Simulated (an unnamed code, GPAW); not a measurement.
# MgCu2N2 (model structure): convergence and level of theory in optics

How far do the settings move the optical read-outs of MgCu2N2 (model structure)? The structure is a model built here, which may or may not match a known phase. It was built so: All Ca replaced by Mg and P replaced by N in the I4/mmm structure of CaCu2P2. The cell is first relaxed with the unnamed code.

Main program and level: GPAW 26.7.0; DFT, PBE, plane-wave PAW (GPAW data sets), scalar-relativistic, RPA, optical limit.

## Step 1: Set-up

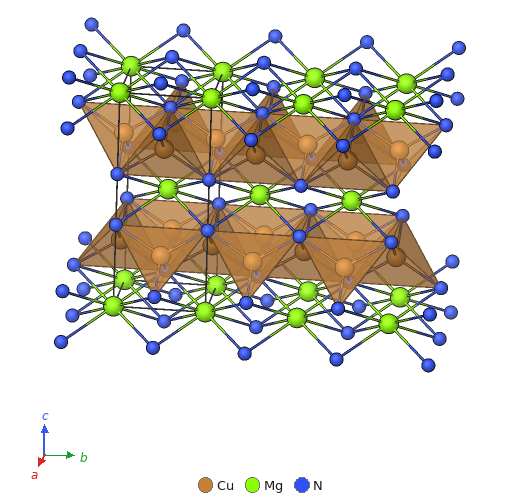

The starting structure, seen slightly off an axis (copper orange, magnesium green, nitrogen blue). 1×3×1 cells are drawn. This picture shows the conventional cell, with its axes. Some periodic images of atoms are drawn too.

As a file:

```cif
data_structure
_symmetry_space_group_name_H-M 'P 1'
_symmetry_Int_Tables_number 1
_cell_length_a 4.7798
_cell_length_b 4.7798
_cell_length_c 4.7798
_cell_angle_alpha 138.120
_cell_angle_beta 138.120
_cell_angle_gamma 60.720
_cell_volume 48.14
loop_
_atom_site_label
_atom_site_type_symbol
_atom_site_fract_x
_atom_site_fract_y
_atom_site_fract_z
_atom_site_occupancy
Cu1 Cu 0.25000 0.75000 0.50000 1
Cu2 Cu 0.75000 0.25000 0.50000 1
Mg3 Mg 0.00000 0.00000 0.00000 1
N4 N 0.38122 0.38122 0.00000 1
N5 N 0.61878 0.61878 0.00000 1
```

## Step 2: Relaxation

Spectra hang on bond lengths, so the cell is first brought to its minimum.

This step: DFT, PBE, plane-wave PAW, default files, scalar-relativistic, relaxation (unnamed code).

input.yaml

```yaml
crystal:
  lattice:
    - [-1.70827229, 1.70827229, 4.12433208]
    - [1.70827229, -1.70827229, 4.12433208]
    - [1.70827229, 1.70827229, -4.12433208]
  atoms:
    - { symbol: Cu, position: [0.25, 0.75, 0.5] }
    - { symbol: Cu, position: [0.75, 0.25, 0.5] }
    - { symbol: Mg, position: [0.0, 0.0, 0.0] }
    - { symbol: "N", position: [0.38122115, 0.38122115, 0.0] }
    - { symbol: "N", position: [0.61877885, 0.61877885, 0.0] }
kpoints:
  mp_grid: { grid: [9, 9, 9] }
scf:
  occupations: { method: fermi_dirac, width: 0.05 }
hamiltonian:
  xc: pbe
output:
  forces: true
  stress: true
relax:
  f_tol: 0.02
  max_steps: 50
  cell: {}
```

On the command line:

```
$ dft run input.yaml --threads 1 --pin off --max-ram 4096MiB --backend cpu --events-out ev --progress --plain --runs-dir out
```

Numbers of over 12 decimals in the logs are rounded to 6 here.

The log of the run:

```text
Engine: dft, aarch64-unknown-linux-gnu
Pseudopotentials: kind: paw
Pseudopotential: Cu, paw, valence charge 19, recommended cutoff 420 eV (normal), Cu.paw
Pseudopotential: Mg, paw, valence charge 10, recommended cutoff 420 eV (normal), Mg.paw
Pseudopotential: N, paw, valence charge 5, recommended cutoff 420 eV (normal), N.paw
Functional definition: PBE
  parameter kappa = 0.804
[...]
cell:  # Å, volume = 54.8970 Å³
    - [-1.684640, 1.684640, 4.835869]
    - [1.684640, -1.684640, 4.835869]
    - [1.684640, 1.684640, -4.835869]
  atoms:
    - { symbol: Cu, position: [0.25, 0.75, 0.5] }
    - { symbol: Cu, position: [0.75, 0.25, 0.5] }
    - { symbol: Mg, position: [-1.4721249521495431e-19, -1.4721249521495398e-19, 0] }
    - { symbol: N, position: [0.379433, 0.379433, 0] }
    - { symbol: N, position: [0.620567, 0.620567, 0] }
[key lines of the parts left out:]
SCF converged after 6 iterations
Free energy (F): -15938.952050 eV
Fermi energy:    12.256665 eV
P = ⅓ Tr σ = 0.0006 GPa (0.006 kbar)
```

The job ended after 92 s (1 thread of Arm Neoverse V2, shared host; peak memory 0.44 GiB).

Relaxation path:

| step | energy less that of the first step (eV) | largest force component (eV/Å) | pressure (GPa) | volume (Å³) |
| --- | --- | --- | --- | --- |
| 1 | 0.0000 | 1.1282 | 21.05 | 48.14 |
| 2 | -0.2966 | 0.6283 | 10.06 | 50.75 |
| 3 | -0.4519 | 0.1506 | 1.05 | 53.36 |
| 4 | -0.4934 | 0.0122 | -0.93 | 54.04 |
| 5 | -0.4955 | 0.0206 | 0.30 | 53.60 |
| 6 | -0.4955 | 0.0010 | 0.00 | 53.67 |
| 7* | -0.5441 | 0.0344 | 1.19 | 53.67 |
| 8 | -0.5559 | 0.0272 | 0.54 | 54.29 |
| 9 | -0.5573 | 0.0237 | 0.21 | 54.89 |
| 10 | -0.5575 | 0.0096 | -0.12 | 54.90 |
| 11 | -0.5576 | 0.0007 | 0.01 | 54.87 |
| 12* | -0.5616 | 0.0001 | 0.02 | 54.87 |
| 13 | -0.5616 | 0.0002 | 0.00 | 54.90 |
| 14* | -0.5617 | 0.0003 | 0.00 | 54.90 |

Relaxation steps marked * repeat the geometry before them on a plane-wave basis chosen anew for their cell, so energy and pressure can jump there.

The run keeps the 16 symmetry operations that it works with, so distortions that break them were not tested.

| cell as run | before | after | change |
| --- | --- | --- | --- |
| a (Å) | 4.780 | 5.391 | +12.8 % |
| b (Å) | 4.780 | 5.391 | +12.8 % |
| c (Å) | 4.780 | 5.391 | +12.8 % |
| α (°) | 138.12 | 143.58 | +4.0 % |
| β (°) | 138.12 | 143.58 | +4.0 % |
| γ (°) | 60.72 | 52.46 | -13.6 % |
| volume (Å³/atom) | 9.63 | 10.98 | +14.0 % |

The atoms that moved most (Å, as changes of fractional coordinates times the final cell):

| atom | dx | dy | dz | length |
| --- | --- | --- | --- | --- |
| N4 | 0.000 | 0.000 | -0.017 | 0.017 |
| N5 | 0.000 | 0.000 | 0.017 | 0.017 |

Final coordinates:

```xyz
5
Lattice="-1.6846 1.6846 4.8359 1.6846 -1.6846 4.8359 1.6846 1.6846 -4.8359" Properties=species:S:1:pos:R:3 pbc="T T T"
Cu    1.6846    0.0000    2.4179
Cu    0.0000    1.6846    2.4179
Mg    0.0000    0.0000    0.0000
N     0.0000    0.0000    3.6698
N     0.0000    0.0000    6.0020
```

The relaxation ends with a largest force component of 2.6e-4 eV/Å and a pressure of 0.00 GPa.

## Step 3: Ground state

First the ground state: is it a metal or has it a gap?

This step: DFT, PBE, plane-wave PAW (GPAW data sets), scalar-relativistic, ground state (GPAW 26.7.0).

gs.py

```python
from ase import Atoms
from ase.dft.bandgap import bandgap
from gpaw import GPAW, PW, FermiDirac

atoms = Atoms(['Cu', 'Cu', 'Mg', 'N', 'N'],
              cell=[[-1.684640381200, 1.684640381200, 4.835868676500],
                    [1.684640381200, -1.684640381200, 4.835868676500],
                    [1.684640381200, 1.684640381200, -4.835868676500]],
              scaled_positions=[[0.250000000000, 0.750000000000, 0.500000000000],
                                [0.750000000000, 0.250000000000, 0.500000000000],
                                [1.000000000000, 1.000000000000, 0.000000000000],
                                [0.379432597800, 0.379432597800, 0.000000000000],
                                [0.620567402200, 0.620567402200, 0.000000000000]],
              pbc=[True, True, True])
atoms.calc = GPAW(mode=PW(450), xc='PBE', kpts={'size': (9, 9, 9), 'gamma': True},
                  occupations=FermiDirac(0.05), maxiter=150, txt='gs.txt')
print('energy (eV)', atoms.get_potential_energy())
print('Fermi level (eV)', atoms.calc.get_fermi_level())
print('valence electrons', atoms.calc.get_number_of_electrons())
print('gap (eV)', bandgap(atoms.calc, output=None)[0])
print('direct gap (eV)', bandgap(atoms.calc, direct=True, output=None)[0])
atoms.calc.write('gs.gpw')
```

On the command line:

```
$ OMP_NUM_THREADS=1 python gs.py
```

The log of the run:

```text
__  _  _
 | _ |_)|_||  |
 |__||  | ||/\| - 26.7.0

Versions:
  Python: 3.12.14
  ASE:    3.29.0
  Numpy:  2.5.5
  Scipy:  1.18.1
  Libxc:  7.0.0

Input parameters:
  mode=PW(ecut=450.000000),
  kpts=MonkhorstPack(size=(9, 9, 9), gamma=True),
  maxiter=150,
  occupations=Occupations(name='fermi-dirac', width=0.05, fixmagmom=False),
  xc=XC(name='PBE')

Diagonalizing LCAO Hamiltonian
Converting LCAO to pw mode

       Mg
[...]
| band index |      eig [eV] | occ [0-2] |
|          0 |       -69.314 |     2.000 |
|        ... |               |           |
|         14 |         4.818 |     2.000 |
|         15 |         5.382 |     2.000 |
[...]
|         28 |        17.012 |     0.000 |
|         29 |        18.266 |     0.000 |

No gap
No difference between direct/indirect transitions

--- standard output ---
energy (eV) -20.464810
Fermi level (eV) 7.421307
valence electrons 42.0
gap (eV) 0.0
direct gap (eV) 0.0
[key lines of the parts left out:]
Converged in 11 steps
Free energy:     -20.473946
dipole moment: (-2.418647, -2.418647, -6.942882)  # |e|*Ang
```

This step gave:

```
energy       : -20.46 eV
Fermi energy : 7.421 eV
electrons    : 42
```

There are states at the Fermi level within the smearing, so the occupations stay smeared and the carriers get a Drude term.

## Step 4: Bands for the response

The response needs many more empty bands than the density does.

This step: DFT, PBE, plane-wave PAW (GPAW data sets), scalar-relativistic, bands at fixed density (GPAW 26.7.0).

nscf.py

```python
from ase.dft.bandgap import bandgap
from gpaw import GPAW, FermiDirac

calc = GPAW('gs.gpw').fixed_density(kpts={'size': (14, 14, 14), 'gamma': True}, nbands=48, convergence={'bands': 42},
                                    occupations=FermiDirac(0.05), txt='nscf.txt')
print('gap (eV)', bandgap(calc, output=None)[0])
print('direct gap (eV)', bandgap(calc, direct=True, output=None)[0])
print('top band over the Fermi level (eV)', min(calc.get_eigenvalues(kpt=k)[41] for k in range(len(calc.get_ibz_k_points()))) - calc.get_fermi_level())
calc.write('full.gpw', mode='all')
```

On the command line:

```
$ OMP_NUM_THREADS=1 python nscf.py
```

The log of the run:

```text
Diagonalizing LCAO Hamiltonian
Converting LCAO to pw mode
convergence criteria:
- Maximum integral of absolute [eigenst]ate change: 4e-08 eV^2 / valence electron
maximum number of iterations: 150

SCF iterations
|iter     |      energy | eigst |  dens |
|iter:   1||             | +2.72 |       |
|iter:   2||             | +1.71 |       |
|iter:   3||             | +0.86 |       |
[...]
|iter:  11||             | -5.99 |       |
|iter:  12||             | -6.84 |       |
|iter:  13||             | -7.44c|       |
SCF steps: 13
  __  _  _
 | _ |_)|_||  |
 |__||  | ||/\| - 26.7.0

Versions:
  Python: 3.12.14
  ASE:    3.29.0
  Numpy:  2.5.5
  Scipy:  1.18.1
  Libxc:  7.0.0

Input parameters:
  mode=PW(ecut=450.000000),
  convergence={'bands': 42},
  gpts=array([27, 27, 27]),
  kpts=MonkhorstPack(size=(14, 14, 14), gamma=True),
  maxiter=150,
  nbands=48,
  occupations=Occupations(name='fermi-dirac', width=0.05, fixmagmom=False),
  parallel={},
  xc=XC(name='PBE')

--- standard output ---
gap (eV) 0.0
direct gap (eV) 0.0
top band over the Fermi level (eV) 20.701780
```

## Step 5: Dielectric function, RPA

Transitions between filled and empty bands, summed over the zone, give the optical response, so mesh, band count and broadening shape it.

The induced potential is part of this response.

This step: DFT, PBE, plane-wave PAW (GPAW data sets), scalar-relativistic, RPA, optical limit (GPAW 26.7.0).

df.py

```python
from gpaw.response.df import DielectricFunction

df = DielectricFunction('full.gpw', frequencies={'type': 'nonlinear', 'domega0': 0.03, 'omega2': 8},
                        ecut=30,
                        eta=0.05,
                        nbands=42,
                        rate=0.05,
                        txt='df.txt')
for direction in ['x', 'z']:
    df.get_dielectric_function(xc='RPA', direction=direction, filename=f'df_{direction}.csv')
```

On the command line:

```
$ OMP_NUM_THREADS=1 python df.py
```

The log of the run:

```text
Using integrator: PointIntegrator
NonLinearFrequencyDescriptor(from 0.000 to 102.839 eV, 543 points)
Nonperiodic BCs:  [False False False]
Using integrator: PointIntegrator
NonLinearFrequencyDescriptor(from 0.000 to 102.839 eV, 543 points)
Nonperiodic BCs:  [False False False]
Using integrator: PointIntegrator

Calculating chi0 body with:
    Ground state adapter containing:
    Number of spins: 1
    Number of kpoints: 2744
    Number of irreducible kpoints: 244
    Number of completely occupied states: 19
    Number of partially occupied states: 22

[...]
Integral kind: spectral function wings

Calculating drude chi0 with:
    Number of frequency points:543
    Plasma frequency decay rate: 0.05 eV

    Ground state adapter containing:
    Number of spins: 1
    Number of kpoints: 2744
    Number of irreducible kpoints: 244
    Number of completely occupied states: 19
    Number of partially occupied states: 22

Symmetries of q_c:
    Direct symmetries (Uq -> q): 16
    Indirect symmetries (TUq -> q): 0
In total 16 allowed symmetries.

244 groups of equivalent kpoints. 91.107872% reduction.

Integral kind: intraband
Plasma frequency:
[[3.98-0.j 0.  +0.j 0.  +0.j]
 [0.  +0.j 3.98-0.j 0.  +0.j]
 [0.  +0.j 0.  +0.j 2.8 +0.j]]
```

The Im ε has structure finer than the step of the table below, so its rows give means over 1 eV, whole bins alone (the curve runs from 0.305 to 20.7 eV). Peaks (eV: height): E ∥ x 0.9: 18.8, 2.9: 9.42, 5.0: 6.32; E ∥ z 1.0: 84.1.

Sum at mesh points, not converged in k. Im ε against photon energy; means over each step:

| photon energy (eV) | E ∥ x | E ∥ z |
| --- | --- | --- |
| 1 | 15.4 | 56.5 |
| 2 | 5.24 | 13.5 |
| 3 | 7.49 | 3.79 |
| 4 | 5.18 | 3.87 |
| 5 | 5.15 | 3.15 |
| 6 | 4.62 | 2.56 |
| 7 | 5.39 | 3.92 |
| 8 | 4.91 | 3.47 |
| 9 | 3.45 | 2.87 |
| 10 | 3.65 | 3.20 |
| 11 | 2.96 | 2.34 |
| 12 | 2.29 | 1.55 |
| 13 | 1.57 | 1.41 |
| 14 | 1.31 | 1.18 |
| 15 | 0.922 | 1.06 |
| 16 | 0.850 | 1.19 |
| 17 | 0.661 | 0.852 |
| 18 | 0.555 | 0.729 |
| 19 | 0.533 | 0.619 |
| 20 | 0.449 | 0.580 |

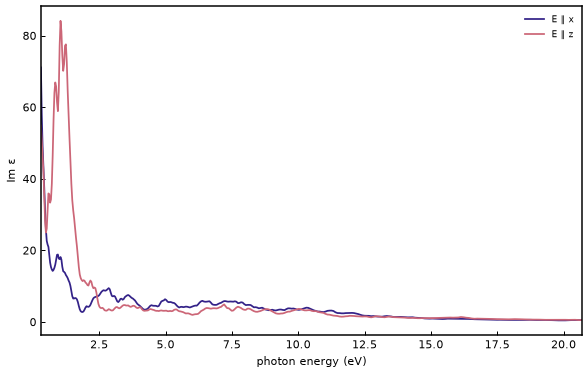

Im ε against photon energy.

## Step 6: ALDA kernel

The adiabatic LDA kernel adds short-range exchange and correlation to the response; in crystals it binds no excitons.

This step: DFT, PBE, plane-wave PAW (GPAW data sets), scalar-relativistic, linear-response TDDFT with the ALDA kernel, optical limit (GPAW 26.7.0).

df.py: that of step 5 with these lines changed.

```diff
@@ -8,3 +8,3 @@
                         txt='df.txt')
-for direction in ['x', 'z']:
-    df.get_dielectric_function(xc='RPA', direction=direction, filename=f'df_{direction}.csv')
+for direction in ['x']:
+    df.get_dielectric_function(xc='ALDA', direction=direction, filename=f'df_{direction}.csv')
```

On the command line:

```
$ OMP_NUM_THREADS=1 python df.py
```

The log of the run:

```text
Using integrator: PointIntegrator
NonLinearFrequencyDescriptor(from 0.000 to 102.839 eV, 543 points)
Nonperiodic BCs:  [False False False]
Using integrator: PointIntegrator
NonLinearFrequencyDescriptor(from 0.000 to 102.839 eV, 543 points)
Nonperiodic BCs:  [False False False]
Using integrator: PointIntegrator

Calculating chi0 body with:
    Ground state adapter containing:
    Number of spins: 1
    Number of kpoints: 2744
    Number of irreducible kpoints: 244
    Number of completely occupied states: 19
    Number of partially occupied states: 22

[...]
Integral kind: spectral function wings

Calculating drude chi0 with:
    Number of frequency points:543
    Plasma frequency decay rate: 0.05 eV

    Ground state adapter containing:
    Number of spins: 1
    Number of kpoints: 2744
    Number of irreducible kpoints: 244
    Number of completely occupied states: 19
    Number of partially occupied states: 22

Symmetries of q_c:
    Direct symmetries (Uq -> q): 16
    Indirect symmetries (TUq -> q): 0
In total 16 allowed symmetries.

244 groups of equivalent kpoints. 91.107872% reduction.

Integral kind: intraband
Plasma frequency:
[[3.98-0.j 0.  +0.j 0.  +0.j]
 [0.  +0.j 3.98-0.j 0.  +0.j]
 [0.  +0.j 0.  +0.j 2.8 +0.j]]
```

The Im ε has structure finer than the step of the table below, so its rows give means over 1 eV, whole bins alone (the curve runs from 0.305 to 20.7 eV). Peaks (eV: height): base run 0.9: 18.8, 2.9: 9.42, 5.0: 6.32; ALDA kernel 0.9: 18.9, 2.9: 9.62, 5.0: 6.56.

The runs together. Table of Im ε by photon energy; means over each step:

| photon energy (eV) | base run | ALDA kernel |
| --- | --- | --- |
| 1 | 15.4 | 15.4 |
| 2 | 5.24 | 5.33 |
| 3 | 7.49 | 7.66 |
| 4 | 5.18 | 5.33 |
| 5 | 5.15 | 5.34 |
| 6 | 4.62 | 4.76 |
| 7 | 5.39 | 5.51 |
| 8 | 4.91 | 4.95 |
| 9 | 3.45 | 3.50 |
| 10 | 3.65 | 3.66 |
| 11 | 2.96 | 2.99 |
| 12 | 2.29 | 2.31 |
| 13 | 1.57 | 1.58 |
| 14 | 1.31 | 1.32 |
| 15 | 0.922 | 0.931 |
| 16 | 0.850 | 0.852 |
| 17 | 0.661 | 0.657 |
| 18 | 0.555 | 0.552 |
| 19 | 0.533 | 0.518 |
| 20 | 0.449 | 0.445 |

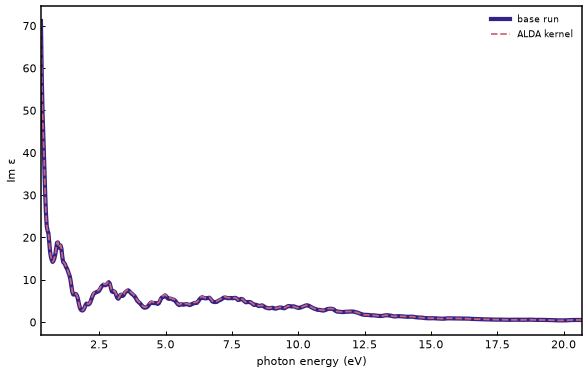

Im ε, plotted against photon energy.

## Step 7: Broadening, 0.3 eV

The broadening is typed; it stands in for lifetimes and for the finite mesh, and it sets peak heights.

This step: DFT, PBE, plane-wave PAW (GPAW data sets), scalar-relativistic, RPA, optical limit (GPAW 26.7.0).

df.py

```python
from gpaw.response.df import DielectricFunction

df = DielectricFunction('full.gpw', frequencies={'type': 'nonlinear', 'domega0': 0.03, 'omega2': 8},
                        ecut=30,
                        eta=0.3,
                        nbands=42,
                        rate=0.05,
                        txt='df.txt')
for direction in ['x']:
    df.get_dielectric_function(xc='RPA', direction=direction, filename=f'df_{direction}.csv')
```

On the command line:

```
$ OMP_NUM_THREADS=1 python df.py
```

The log of the run:

```text
Using integrator: PointIntegrator
NonLinearFrequencyDescriptor(from 0.000 to 102.839 eV, 543 points)
Nonperiodic BCs:  [False False False]
Using integrator: PointIntegrator
NonLinearFrequencyDescriptor(from 0.000 to 102.839 eV, 543 points)
Nonperiodic BCs:  [False False False]
Using integrator: PointIntegrator

Calculating chi0 body with:
    Ground state adapter containing:
    Number of spins: 1
    Number of kpoints: 2744
    Number of irreducible kpoints: 244
    Number of completely occupied states: 19
    Number of partially occupied states: 22

[...]
Integral kind: spectral function wings

Calculating drude chi0 with:
    Number of frequency points:543
    Plasma frequency decay rate: 0.05 eV

    Ground state adapter containing:
    Number of spins: 1
    Number of kpoints: 2744
    Number of irreducible kpoints: 244
    Number of completely occupied states: 19
    Number of partially occupied states: 22

Symmetries of q_c:
    Direct symmetries (Uq -> q): 16
    Indirect symmetries (TUq -> q): 0
In total 16 allowed symmetries.

244 groups of equivalent kpoints. 91.107872% reduction.

Integral kind: intraband
Plasma frequency:
[[3.98-0.j 0.  +0.j 0.  +0.j]
 [0.  +0.j 3.98-0.j 0.  +0.j]
 [0.  +0.j 0.  +0.j 2.8 +0.j]]
```

The Im ε has structure finer than the step of the table below, so its rows give means over 1 eV, whole bins alone (the curve runs from 0.305 to 20.7 eV). Peaks (eV: height): base run 0.9: 18.8, 2.9: 9.42, 5.0: 6.32; broadening, 0.3 eV 2.8: 7.13.

The runs together. The Im ε by photon energy; means over each step:

| photon energy (eV) | base run | broadening, 0.3 eV |
| --- | --- | --- |
| 1 | 15.4 | 12.7 |
| 2 | 5.24 | 6.02 |
| 3 | 7.49 | 6.67 |
| 4 | 5.18 | 5.14 |
| 5 | 5.15 | 4.86 |
| 6 | 4.62 | 4.64 |
| 7 | 5.39 | 5.07 |
| 8 | 4.91 | 4.62 |
| 9 | 3.45 | 3.56 |
| 10 | 3.65 | 3.43 |
| 11 | 2.96 | 2.90 |
| 12 | 2.29 | 2.27 |
| 13 | 1.57 | 1.64 |
| 14 | 1.31 | 1.33 |
| 15 | 0.922 | 0.998 |
| 16 | 0.850 | 0.863 |
| 17 | 0.661 | 0.702 |
| 18 | 0.555 | 0.592 |
| 19 | 0.533 | 0.544 |
| 20 | 0.449 | 0.480 |

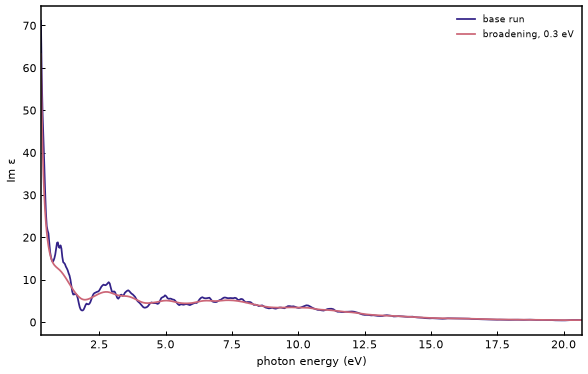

Im ε, plotted against photon energy.

(Part 1 of 2 ends here.)

[Machine, clock and banner lines and Python warnings are left out of the logs.]

[Logs are printed without paths, hosts, clocks, repeated set-up lines and the standing remarks that a program may print on its own settings, such as how far it seeks lower states.]

[Hosts, paths, dates, database ids (printed as entryN), source tags and the programs' standing remarks are cut or masked in the printed files.]
